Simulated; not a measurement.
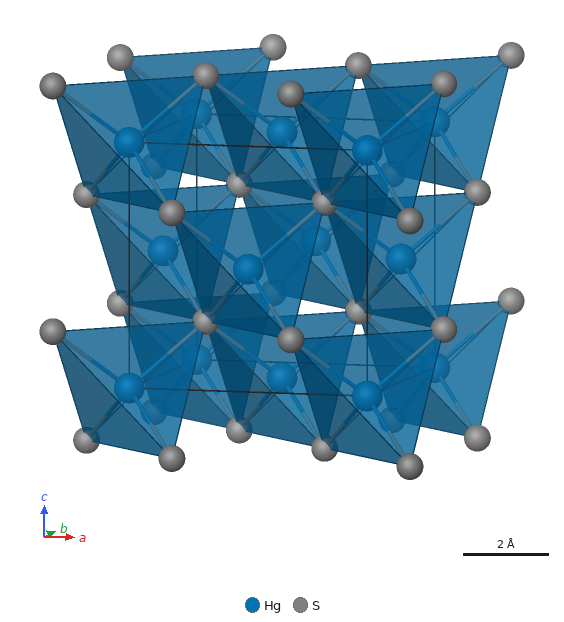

*The structure as given in the input (polyhedral view of the cell 4 times as large as that of the calculation, set on its symmetry axes, seen slightly off an axis; polyhedra are completed across the faces of the cell).*

## Single-point calculation of HgS

HgS (F-43m, 2 atoms in the cell), computed with DFT, PBEsol, all-electron LAPW, scalar-relativistic; levels and slopes on a fine mesh, independent-particle optical spectra, no spin polarisation.

The structure derives from an entry of the Crystallography Open Database.

The input
```yaml
crystal:
  lattice:
    - [0.0, 2.93827074454, 2.93827074454]
    - [2.93827074454, 0.0, 2.93827074454]
    - [2.93827074454, 2.93827074454, 0.0]
  atoms:
    - { symbol: Hg, position: [0.0, 0.0, 0.0] }
    - { symbol: S, position: [0.75, 0.75, 0.75] }
kpoints:
  mp_grid: { grid: [10, 10, 10] }
scf:
  occupations: { method: fermi_dirac, width: 0.08 }
hamiltonian:
  xc: pbesol
  pseudopotentials: { kind: all_electron, lapw: { basis_error: 0.001 } }
output:
  forces: true
  stress: true
  eigenvalues: true
  eigenstates:
    nscf_kmesh: { grid: [16, 16, 16] }
    de_dk: true
    e_range: [-14, 14]
  optics:
    e_range: [0, 20]
    de: 0.2
    sigma: 0.2
    bands: { spectra_wanted_up_to: 20 }
    nscf_kmesh: { grid: [16, 16, 16] }
    drude_damping: 0.05
checkpoint:
  write: ck
  write_wavefunctions: false
```

Launched with:
```bash
dft run input.yaml --threads 1 --pin off --max-ram 3072MiB --backend cpu --events-out ev --progress --plain --runs-dir out
```

What the program printed
```
LAPW: plane waves up to 8.044 Å⁻¹, error target 1.0e-3 eV per atom; small_component_spin mean_spin; S in spheres of 1.097 Å, 14 of its electrons in bands, Dirac shells []; Hg in spheres of 1.448 Å, 44 of its electrons in bands, Dirac shells [] (how accurate: hamiltonian.pseudopotentials.lapw.basis_error, Limitations)
Engine: dft, x86_64-unknown-linux-gnu
Pseudopotentials: kind: all_electron
Pseudopotential: Hg, LAPW, valence charge 44, lapw/all_electron/scalar/gaussian/Hg, Koelling and Harmon's equation, gaussian nucleus
Pseudopotential: S, LAPW, valence charge 14, lapw/all_electron/scalar/gaussian/S, Koelling and Harmon's equation, gaussian nucleus
Functional definition: PBEsol
  exchange = pbesol_x
  correlation = pbesol_c
Crystal: 2 atoms, lattice volume = 50.735 Å³
Basis set: ecut = 246.52203628071757 eV, 459 PW (Γ), exchange–correlation at level 2
Bands: 35, of which v1, the nominal top of the filled ones, is band 29 counted from 1 (28 counted from 0)
Symmetry: 24 space group operations
Space group: F-43m (ITA 216), of the structure as read, at distance tolerance 3.7e-5 Å
k-points: 47 of 1000 (time reversal used)
Non-local potential: Hg, projectors of the file, none
Non-local potential: S, projectors of the file, none
Initial density: superposition of atomic densities (chi_scale 0.1, normalization cell, long waves kept (reshape's long-wave potential 0.00 eV rms))
Initial wavefunctions: plane waves of lowest kinetic energy (no species holds an atomic orbital)
Functional: x = pbesol(κ = 0.804, μ = 0.12345679012345678), c = pbesol(β = 0.046)
iter 1 solved again at ethr=1.71e-3 eV; its pass at ethr=1.00e-1 eV (dr2=9.91e-1 eV) is discarded
SCF iter   1: F=—  HF=-544530.750667 eV  |F-HF|=—  |Δ(HF+E_count)|=         —  Δρ=3.18e-2  dr2=9.93e-1  ethr=1.71e-3  ⟨swp⟩=2.0  Hψ=10191  notcnv=0
preconditioner: auto → none  [insulator: Δε(μ)=0.667 eV  Ē_g=12.608 eV  σ=0.080 eV  W_gap=0.91  n_scr=14 (ndim 8)  ℏωp=22.1 eV  f_vac=0.299  D(μ)=0.03/eV (n_scr^D=0)  ε∞_Penn≈4.1]
iter 2 solved again at ethr=1.29e-4 eV; its pass at ethr=1.71e-3 eV (dr2=7.50e-2 eV) is discarded
SCF iter   2: F=—  HF=-544530.395579 eV  |F-HF|=—  |Δ(HF+E_count)|=   3.55e-1  Δρ=1.13e-2  dr2=7.50e-2  ethr=1.29e-4  ⟨swp⟩=2.0  Hψ=8291  notcnv=0
SCF iter   3: F=—  HF=-544530.320414 eV  |F-HF|=—  |Δ(HF+E_count)|=   7.52e-2  Δρ=4.87e-3  dr2=8.83e-3  ethr=1.29e-4  ⟨swp⟩=2.1  Hψ=5031  notcnv=0
SCF iter   4: F=—  HF=-544530.318008 eV  |F-HF|=—  |Δ(HF+E_count)|=         —  Δρ=9.53e-4  dr2=3.67e-4  ethr=1.52e-5  ⟨swp⟩=2.0  Hψ=4750  notcnv=0
the basis was enlarged: its passes take 87.5 KiB over the memory plan, 1 of 1 planned eigensolver slots
SCF iter   5: F=—  HF=-544530.317612 eV  |F-HF|=—  |Δ(HF+E_count)|=   3.96e-4  Δρ=1.57e-4  dr2=6.72e-6  ethr=6.34e-7  ⟨swp⟩=2.0  Hψ=4750  notcnv=0
SCF iter   6: F=—  HF=-544530.317615 eV  |F-HF|=—  |Δ(HF+E_count)|=   2.18e-6  Δρ=2.61e-5  dr2=2.73e-7  ethr=1.16e-8  ⟨swp⟩=2.7  Hψ=4787  notcnv=0
SCF iter   7: F=—  HF=-544530.317615 eV  |F-HF|=—  |Δ(HF+E_count)|=   1.46e-7  Δρ=6.14e-6  dr2=1.30e-8  ethr=4.71e-10  ⟨swp⟩=3.0  Hψ=4936  notcnv=0
SCF iter   8: F=—  HF=-544530.317615 eV  |F-HF|=—  |Δ(HF+E_count)|=   3.81e-8  Δρ=9.02e-7  dr2=2.53e-10  ethr=2.25e-11  ⟨swp⟩=3.0  Hψ=5105  notcnv=0
SCF iter   9: F=-544530.317615 eV  HF=-544530.317615 eV  |F-HF|=3.49e-10  |Δ(HF+E_count)|=   1.16e-9  Δρ=1.33e-7  dr2=9.14e-12  ethr=7.65e-12 (applied; sched 1.00e-12)  ⟨swp⟩=2.0  Hψ=4751  notcnv=0
SCF 1 converged in 9 iterations: F = -544530.317615 eV  dr2 = 9.14e-12
NSCF: frozen V_eff on 145 k-points
the basis was enlarged: its passes take 2.4 MiB over the memory plan, 1 of 1 planned eigensolver slots
NSCF: frozen V_eff on 145 k-points
SCF converged after 9 iterations
Free energy (F): -544530.317615 eV
Harris-Foulkes:  -544530.317615 eV  (|F-HF|=3.49e-10)
Internal energy: -544530.316768 eV  (E = F + TS)
E sigma→0 (E₀):  -544530.317191 eV
Entropy (-TS):   -0.000847 eV (-0.423 meV/atom)
Fermi energy:    9.981694 eV
--- Per-component energies (eV) ---
  E_band       = -6184.499447
  E_kinetic    = 621394.842381
  E_xc         = -10668.920623
  E_electrostatic = -1155256.238527  (all electrons and nuclei)
  E_smearing   = -0.000847  (= −TS)
  E_closure    = 0.000000  (closes the sum)
  E_atoms      = -544525.023000  (free atoms, spherical and without spin; not in F)
  Σ components = -544530.317615   (vs F -544530.317615, Δ=0.00e0)
  Basis errors (estimates in eV, not in F): energy 4.6e-4 per atom: plane waves 4.1e-4 (2.4e-4 summed), levels above the bands 3.4e-58, relativity 1.8e-8, radial functions 4.3e-5, core shells 5.7e-9; eigenvalues (radial functions only) 1.1e-6; not estimated: angular momenta, meshes, grids; target (lapw.basis_error) 1.0e-3; muffin-tin radii S 1.097 Å, Hg 1.448 Å
--- Forces (eV/Å), atoms counted from 1 ---
  atom   1  Hg     0.00000000    -0.00000000    -0.00000000
  atom   2  S     -0.00000000     0.00000000    -0.00000000
  max |Σ_I F_I| component: 9.25e-17 eV/Å
--- Stress (GPa, compression-positive) ---
        0.002476      -0.000000      -0.000000
       -0.000000       0.002476       0.000000
       -0.000000       0.000000       0.002476
  P = ⅓ Tr σ = 0.0025 GPa (0.025 kbar)
--- Band table (eV; the first three rows and the last of 47) ---
  k-point 0: bands = ["-334.4652", "-334.4652", "-334.4623", "-334.4623", "-334.4623", "-195.2421", "-140.3045", "-140.3045", "-140.3045", "-104.4429", "-82.3863", "-82.3863", "-82.3863", "-82.3847", "-82.3847", "-82.3847", "-82.3828", "-52.8592", "-52.8592", "-52.8592", "-3.3959", "2.7572", "2.7572", "2.7572", "3.6520", "3.6520", "9.2358", "9.8009", "9.8009", "9.8009", "15.7233", "15.7233", "15.7233", "19.4932", "21.1832"]
  k-point 1: bands = ["-334.4652", "-334.4652", "-334.4623", "-334.4623", "-334.4623", "-195.2421", "-140.3045", "-140.3044", "-140.3044", "-104.4429", "-82.3863", "-82.3863", "-82.3863", "-82.3847", "-82.3847", "-82.3847", "-82.3828", "-52.8593", "-52.8592", "-52.8592", "-3.3467", "2.7715", "2.7811", "2.7811", "3.6498", "3.6498", "8.5134", "9.7023", "9.7023", "10.3665", "15.4148", "15.8597", "15.8597", "20.1854", "20.7128"]
  k-point 2: bands = ["-334.4652", "-334.4652", "-334.4623", "-334.4623", "-334.4623", "-195.2421", "-140.3045", "-140.3045", "-140.3045", "-104.4429", "-82.3863", "-82.3863", "-82.3863", "-82.3847", "-82.3847", "-82.3847", "-82.3828", "-52.8595", "-52.8593", "-52.8593", "-3.2151", "2.8405", "2.8405", "2.8451", "3.6510", "3.6510", "7.4255", "9.4532", "9.4532", "10.9397", "15.1679", "16.1615", "16.1615", "20.2723", "20.2723"]
  k-point 46: bands = ["-334.4652", "-334.4652", "-334.4623", "-334.4623", "-334.4623", "-195.2421", "-140.3045", "-140.3045", "-140.3045", "-104.4428", "-82.3863", "-82.3863", "-82.3863", "-82.3847", "-82.3847", "-82.3847", "-82.3828", "-52.8599", "-52.8597", "-52.8595", "-2.6741", "3.0679", "3.2457", "3.4718", "3.6521", "4.3789", "4.6915", "7.0452", "7.4866", "13.4894", "14.6388", "16.8536", "17.5729", "20.2205", "22.1928"]
--- Fermi surface from the table of eigenstates not read: on its mesh, or on one of the eight of every second point, the electrons fill whole bands (an insulator's do; a metal wants a denser output.eigenstates.nscf_kmesh) ---
```

Summary

| quantity | value |
| --- | --- |
| outcome | converged |
| space group (tolerance 0.01 Å) | F-43m (216) |
| electrons in bands (core shells apart) | 58 |
| free energy | −544530.3176 eV |
| Fermi energy | 9.982 eV |
| pressure | 0.00 GPa |
| largest force (length of the vector) | under 0.001 eV/Å |
| hardware | 1 thread of Intel Xeon (Sapphire Rapids), 16 GiB of memory available, shared host |
| wall time | 2.2 min |
| peak memory | 0.49 GiB |

Remarks

The program warns: the optical spectrum is taken on partly filled bands. Spin–orbit coupling is left out, which matters for Hg.
